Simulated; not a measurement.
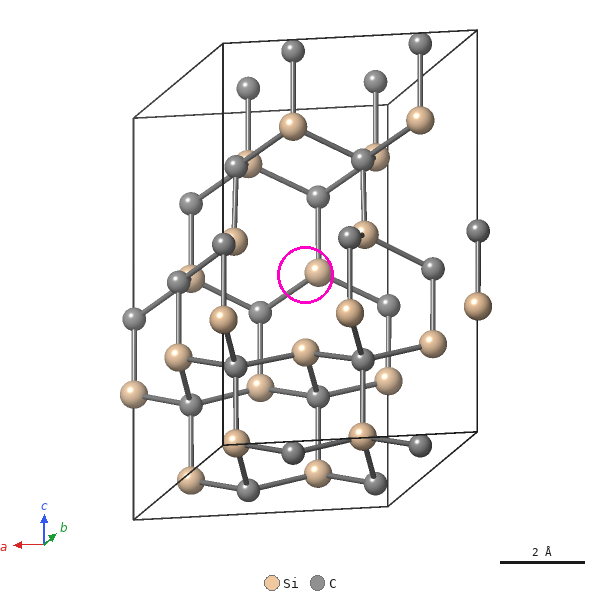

Ball-and-stick drawing of the structure, looking from a general direction. The edges of the supercell are marked. The host is SiC, in a cell of 32 sites, and the cell carries a charge of +1. A ring marks the defect's site.

### Name the defect and give its surroundings.

A carbon vacancy. Around the empty site lie four Si at about 1.9 Å.

The atoms were relaxed in the host's cell with DFT r2SCAN, scalar-relativistic, plane waves, PAW.

Run time: the r2SCAN relaxation behind this needed 24 s on 8 threads of Intel Xeon Platinum 8488C (Sapphire Rapids). Shared machine; development build.
